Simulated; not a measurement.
# CH7GaO2Si: single points with varied inputs, part 2 of 2

Gaussian basis; the settings change from run to run. Earlier steps stand in the parts before.

### Step 7. HF/aug-cc-pVTZ

This run has high accuracy.

File in.yaml:

```yaml
crystal:
  periodic: [false, false, false]
  atoms:
    - {symbol: C, position_ang: [-1.945865, -0.310509, 0.914929]}
    - {symbol: Ga, position_ang: [-0.065261, 0.211566, 1.024451]}
    - {symbol: O, position_ang: [1.127904, -1.056374, 0.330642]}
    - {symbol: Si, position_ang: [1.577749, -0.420870, -1.067969]}
    - {symbol: O, position_ang: [0.514260, 0.911095, -1.085995]}
    - {symbol: H, position_ang: [-2.133371, -0.851716, -0.013749]}
    - {symbol: H, position_ang: [-2.200939, -0.968997, 1.749321]}
    - {symbol: H, position_ang: [-2.604677, 0.558727, 0.959983]}
    - {symbol: H, position_ang: [0.624670, 1.302083, 1.912936]}
    - {symbol: H, position_ang: [2.963263, 0.117231, -1.140742]}
    - {symbol: H, position_ang: [1.307457, -1.272913, -2.250808]}
    - {symbol: H, position_ang: [0.834789, 1.780658, -1.333020]}
basis:
  gaussian: {orbitals: aug-cc-pVTZ}
hamiltonian: {xc: {name: HF}}
accuracy: high
output: {forces: true}
```

Run with:

```bash
> dft run in.yaml --threads 4 --pin off --events-out ev --progress --plain --max-ram 10444MiB
```

Output, shortened:

```text
Functional definition: HF
  name "HF"
  cite "Fock, Z. Phys. 61, 126 (1930) doi:10.1007/BF01340294"
  parent pbe
[...]
6255 factors; integrals over basis functions are off by at most 4.5e-9 eV
[...]
mean field -65419.23642171 eV, -2404.1125957466 hartree, gradient 7.6e-8 eV, S^2 0.000000; 0 other end points of the search recorded, 0 dependent functions left out
[...]
reference -65419.23642171 eV, -2404.1125957466 hartree; 37, 37 occupied and 371, 371 virtual orbitals, 6255 factors
Total energy: -65419.23642171 eV, -2404.1125957466 hartree
Atom 0 at    -1.945865    -0.310509     0.914929 Å, force    -0.488100    -0.088221     0.034152 eV/Å
Atom 1 at    -0.065261     0.211566     1.024451 Å, force     0.334930    -0.256175     0.010266 eV/Å
Atom 2 at     1.127904    -1.056374     0.330642 Å, force    -0.033755     0.627245    -0.436217 eV/Å
Atom 3 at     1.577749    -0.420870    -1.067969 Å, force    -0.066176    -0.209390     0.107611 eV/Å
Atom 4 at     0.514260     0.911095    -1.085995 Å, force     0.668974     0.724325    -0.183485 eV/Å
Atom 5 at    -2.133371    -0.851716    -0.013749 Å, force     0.003941     0.140511     0.247843 eV/Å
Atom 6 at    -2.200939    -0.968997     1.749321 Å, force     0.016307     0.159692    -0.223272 eV/Å
Atom 7 at    -2.604677     0.558727     0.959983 Å, force     0.110214    -0.254680    -0.022306 eV/Å
Atom 8 at     0.624670     1.302083     1.912936 Å, force     0.001967     0.073135     0.070351 eV/Å
Atom 9 at     2.963263     0.117231    -1.140742 Å, force    -0.203239    -0.085595     0.009864 eV/Å
Atom 10 at     1.307457    -1.272913    -2.250808 Å, force     0.061507     0.139124     0.150574 eV/Å
Atom 11 at     0.834789     1.780658    -1.333020 Å, force    -0.406569    -0.969972     0.234618 eV/Å
Dipole moment:     0.000180     0.440785    -0.278497 e Å
```

Run time: 61 s. Hardware: 4 threads of Arm Neoverse V2, shared host; peak memory 6.4 GiB.

Largest force 1.078 eV/Å, dipole 2.50 D.

### Step 8. r2SCANh/pcseg-2

Options: charge +1, multiplicity 2, atoms shaken by 0.08 Å, a grid of angular degree 11.

File in.yaml:

```yaml
crystal:
  periodic: [false, false, false]
  atoms:
    - {symbol: C, position_ang: [-1.844188, -0.137041, 0.936472]}
    - {symbol: Ga, position_ang: [-0.064491, 0.063154, 1.030277]}
    - {symbol: O, position_ang: [1.173248, -1.276592, 0.318134]}
    - {symbol: Si, position_ang: [1.679243, -0.496375, -1.068255]}
    - {symbol: O, position_ang: [0.423068, 0.894525, -0.975994]}
    - {symbol: H, position_ang: [-2.171610, -0.828704, 0.013905]}
    - {symbol: H, position_ang: [-2.210493, -1.057540, 1.873177]}
    - {symbol: H, position_ang: [-2.522879, 0.408876, 0.967876]}
    - {symbol: H, position_ang: [0.716808, 1.377561, 1.906455]}
    - {symbol: H, position_ang: [2.865092, 0.026867, -1.124578]}
    - {symbol: H, position_ang: [1.309401, -1.412701, -2.160146]}
    - {symbol: H, position_ang: [0.871142, 1.811176, -1.216685]}
basis:
  gaussian: {orbitals: pcseg-2, final_grid: {core_spheres: 5, valence_spheres: 4, degree: 11}}
total_charge: 1
magnetization: {spin_polarized: true, initial_magnetization: 1}
hamiltonian: {xc: {name: r2SCANh}}
```

The command is unchanged.

Output, shortened:

```text
Functional definition: r2SCANh
  name "r2SCANh"
  cite "Bursch, Neugebauer, Ehlert & Grimme, J. Chem. Phys. 156, 134105 (2022) doi:10.1063/5.0086040"
  cite "Furness, Kaplan, Ning, Perdew & Sun, J. Phys. Chem. Lett. 11, 8208 (2020) doi:10.1021/acs.jpclett.0c02405"
  cite "Furness, Kaplan, Ning, Perdew & Sun, J. Phys. Chem. Lett. 11, 9248 (2020) doi:10.1021/acs.jpclett.0c03077"
  parent r2scan
[...]
1468 factors; their error is unknown
[...]
mean field -65490.35300636 eV, -2406.7260820279 hartree, gradient 5.3e-5 eV, S^2 0.770747; 1 other end points of the search recorded, 0 dependent functions left out
reference -65490.35302444 eV, -2406.7260826924 hartree; 37, 36 occupied and 228, 229 virtual orbitals, 1468 factors
Total energy: -65490.35302444 eV, -2406.7260826924 hartree
```

Run time: 12 s. Hardware: 4 threads of Arm Neoverse V2, shared host; peak memory 1.1 GiB.

⟨S²⟩ 0.771.

### Step 9. HSE06/ANO-RCC-VTZP

Options: charge -1, multiplicity 2, D4 dispersion, high accuracy.

File in.yaml:

```yaml
crystal:
  periodic: [false, false, false]
  atoms:
    - {symbol: C, position_ang: [-1.945865, -0.310509, 0.914929]}
    - {symbol: Ga, position_ang: [-0.065261, 0.211566, 1.024451]}
    - {symbol: O, position_ang: [1.127904, -1.056374, 0.330642]}
    - {symbol: Si, position_ang: [1.577749, -0.420870, -1.067969]}
    - {symbol: O, position_ang: [0.514260, 0.911095, -1.085995]}
    - {symbol: H, position_ang: [-2.133371, -0.851716, -0.013749]}
    - {symbol: H, position_ang: [-2.200939, -0.968997, 1.749321]}
    - {symbol: H, position_ang: [-2.604677, 0.558727, 0.959983]}
    - {symbol: H, position_ang: [0.624670, 1.302083, 1.912936]}
    - {symbol: H, position_ang: [2.963263, 0.117231, -1.140742]}
    - {symbol: H, position_ang: [1.307457, -1.272913, -2.250808]}
    - {symbol: H, position_ang: [0.834789, 1.780658, -1.333020]}
basis:
  gaussian: {orbitals: ANO-RCC-VTZP}
total_charge: -1
magnetization: {spin_polarized: true, initial_magnetization: 1}
hamiltonian: {xc: {name: HSE06}, dispersion: d4}
accuracy: high
output: {forces: true}
```

The command is unchanged.

Output:

```text
Functional definition: HSE06
  name "HSE06"
  cite "Heyd, Scuseria & Ernzerhof, J. Chem. Phys. 118, 8207 (2003) doi:10.1063/1.1564060"
  cite "Krukau, Vydrov, Izmaylov & Scuseria, J. Chem. Phys. 125, 224106 (2006) doi:10.1063/1.2404663"
  cite "Heyd & Scuseria, J. Chem. Phys. 120, 7274 (2004) doi:10.1063/1.1668634"
  cite "Ernzerhof & Perdew, J. Chem. Phys. 109, 3313 (1998) doi:10.1063/1.476928"
  cite "Perdew, Burke & Ernzerhof, Phys. Rev. Lett. 77, 3865 (1996) doi:10.1103/PhysRevLett.77.3865"
  parent pbe
  parameter a = 0.25
  parameter omega = 0.11/bohr
  # The whole range is PBE's own exchange, as in plane waves. The composition of these papers is wPBEh.
  exchange = pbe_x - a*pbe_x_sr(omega) + a*exact_x_sr(omega)
  correlation = pbe_c
5115 factors; integrals over basis functions are off by at most 4.2e-9 eV
173 factors; integrals over basis functions are off by at most 1.1e-9 eV
mean field evaluation 1: about -66019.3815 eV, gradient 4.6e1 eV
mean field evaluation 2: about -66007.0728 eV, gradient 7.4e1 eV
mean field evaluation 4: about -66027.3234 eV, gradient 6.2e0 eV
mean field evaluation 8: about -66027.7122 eV, gradient 1.0e0 eV
mean field evaluation 16: about -66027.7242 eV, gradient 1.6e-2 eV
mean field evaluation 32: about -66027.7242 eV, gradient 3.6e-7 eV
mean field -66027.72420033 eV, -2426.4741091631 hartree, gradient 7.3e-8 eV, S^2 0.750562; 7 other end points of the search recorded, 0 dependent functions left out
the calculation of the forces begins
reference -66027.72420651 eV, -2426.4741093902 hartree; 38, 37 occupied and 227, 228 virtual orbitals, 5115 factors
Total energy: -66027.98532764 eV, -2426.4837054150 hartree
Relativity: scalar
Atom 0 at    -1.945865    -0.310509     0.914929 Å, force    -0.144780    -0.096028     0.104298 eV/Å
Atom 1 at    -0.065261     0.211566     1.024451 Å, force     0.241535     0.562407    -0.211882 eV/Å
Atom 2 at     1.127904    -1.056374     0.330642 Å, force    -0.133555    -0.541988     0.664656 eV/Å
Atom 3 at     1.577749    -0.420870    -1.067969 Å, force     0.021675     0.971704    -0.683047 eV/Å
Atom 4 at     0.514260     0.911095    -1.085995 Å, force    -0.255744    -1.098699     0.373587 eV/Å
Atom 5 at    -2.133371    -0.851716    -0.013749 Å, force     0.016444     0.050983    -0.000448 eV/Å
Atom 6 at    -2.200939    -0.968997     1.749321 Å, force    -0.022699    -0.027431     0.006843 eV/Å
Atom 7 at    -2.604677     0.558727     0.959983 Å, force     0.046540    -0.017922    -0.043430 eV/Å
Atom 8 at     0.624670     1.302083     1.912936 Å, force    -0.126273    -0.223586     0.047555 eV/Å
Atom 9 at     2.963263     0.117231    -1.140742 Å, force     0.105512    -0.170490     0.025193 eV/Å
Atom 10 at     1.307457    -1.272913    -2.250808 Å, force     0.014466    -0.155301    -0.046406 eV/Å
Atom 11 at     0.834789     1.780658    -1.333020 Å, force     0.236879     0.746349    -0.236918 eV/Å
Dipole moment:    -0.483357    -1.289078     1.076510 e Å
```

It took 5.8 min on 4 threads of Arm Neoverse V2, shared host; peak memory 3.6 GiB.

Largest force 1.188 eV/Å, ⟨S²⟩ 0.751.

### Step 10. wB97X/cc-pVDZ

This run has density fitting with def2-universal-jkfit, the search for lower states set to full.

Changes to in.yaml since step 9:

```diff
@@ -16,7 +16,5 @@
 basis:
-  gaussian: {orbitals: ANO-RCC-VTZP}
-total_charge: -1
-magnetization: {spin_polarized: true, initial_magnetization: 1}
-hamiltonian: {xc: {name: HSE06}, dispersion: d4}
-accuracy: high
+  gaussian: {orbitals: cc-pVDZ, fitting: {mean_field: def2-universal-jkfit}}
+hamiltonian: {xc: {name: wB97X}}
+scf: {lower_state_search: full}
 output: {forces: true}
```

Launched as before.

Output, shortened:

```text
Functional definition: wB97X
  name "wB97X"
  cite "Chai & Head-Gordon, J. Chem. Phys. 128, 084106 (2008) doi:10.1063/1.2834918"
  cite "Becke, J. Chem. Phys. 107, 8554 (1997) doi:10.1063/1.475007"
[...]
  # The coefficients of nought are those of the uniform gas.
[...]
      + exact_x_lr(omega)
[...]
      + integral(e_c_pw_opposite_spin*poly(b97_u_opposite, 1, cos1, cos2, cos3, cos4))
749 factors; integrals over basis functions are off by at most 3.4e-1 eV
749 factors; integrals over basis functions are off by at most 3.6e-7 eV
[...]
mean field -65502.66580297 eV, -2407.1785689574 hartree, gradient 2.2e-5 eV, S^2 0.000000; 0 other end points of the search recorded, 0 dependent functions left out
[...]
reference -65502.66576478 eV, -2407.1785675542 hartree; 37, 37 occupied and 85, 85 virtual orbitals, 749 factors
Total energy: -65502.66576478 eV, -2407.1785675542 hartree
[...]
Atom 2 at     1.127904    -1.056374     0.330642 Å, force    -0.290424    -0.641014     1.180070 eV/Å
Atom 3 at     1.577749    -0.420870    -1.067969 Å, force     1.110611    -0.364824    -1.302489 eV/Å
Atom 4 at     0.514260     0.911095    -1.085995 Å, force    -0.737683     0.619662     0.150385 eV/Å
Atom 5 at    -2.133371    -0.851716    -0.013749 Å, force    -0.057696    -0.159642    -0.264847 eV/Å
Atom 6 at    -2.200939    -0.968997     1.749321 Å, force    -0.076949    -0.185609     0.230192 eV/Å
Atom 7 at    -2.604677     0.558727     0.959983 Å, force    -0.195646     0.246174     0.013261 eV/Å
Atom 8 at     0.624670     1.302083     1.912936 Å, force    -0.020204    -0.013650    -0.002841 eV/Å
Atom 9 at     2.963263     0.117231    -1.140742 Å, force     0.182963     0.085483    -0.006736 eV/Å
Atom 10 at     1.307457    -1.272913    -2.250808 Å, force    -0.040101    -0.117068    -0.163962 eV/Å
Atom 11 at     0.834789     1.780658    -1.333020 Å, force     0.062714     0.227133    -0.070776 eV/Å
Dipole moment:    -0.028871     0.434599    -0.274716 e Å
```

It took 4 s on 4 threads of Arm Neoverse V2, shared host; peak memory 0.43 GiB.

Largest force 1.750 eV/Å, dipole 2.47 D.

### Step 11. The runs in one table

```
             level  charge  multiplicity  geometry  functions  energy (eV)     time
       wB97X/6-31G      -1             2    shaken         83   -65481.354     40 s
   BLYP/def2-TZVPP       0             1   relaxed        281   -65507.084     19 s
      RPBE/cc-pVTZ       0             1   relaxed        265   -65505.461    2.7 s
    wB97M-V/6-31G*       0             1   relaxed        113   -65490.367    9.5 s
    B2PLYP/cc-pVDZ       0             1    scaled        122   -65480.115    1.8 s
    HF/aug-cc-pVTZ       0             1   relaxed        408   -65419.236     61 s
   r2SCANh/pcseg-2       1             2    shaken        265   -65490.353     12 s
HSE06/ANO-RCC-VTZP      -1             2   relaxed        265   -66027.985  5.8 min
     wB97X/cc-pVDZ       0             1   relaxed        122   -65502.666      4 s
```

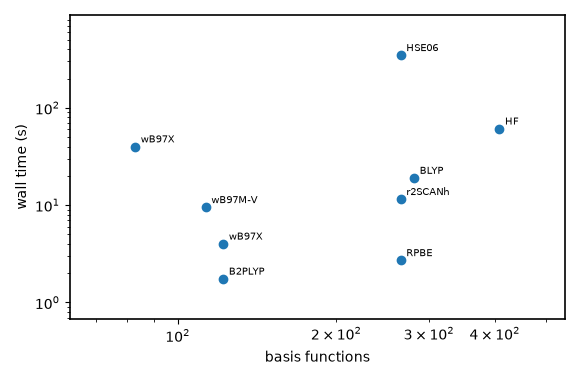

Wall time against the number of basis functions (shared host).

### Step 12. Results

This closing draws on all 2 parts.

| quantity | value |
| --- | --- |
| runs | 9 |
| quickest | B2PLYP/cc-pVDZ, 1.8 s |
| slowest | HSE06/ANO-RCC-VTZP, 5.8 min |
| spread of total energies, same state and geometry | 87.8 eV |
| dipole, same state and geometry | 2.24 to 2.50 D |

What this shows: Run time spans a factor of 198, from B2PLYP/cc-pVDZ to HSE06/ANO-RCC-VTZP. The jobs differ in tasks and options as well as level. Total energies at one charge and spin differ by 88 eV between levels, so only differences within one level mean anything. At the PBE0-D4/def2-TZVP geometry and in the same state, the sound runs without point charges leave forces up to 1.75 eV/Å (wB97X/cc-pVDZ). At that geometry and state the dipole changes by 12 % between the lowest and highest value.
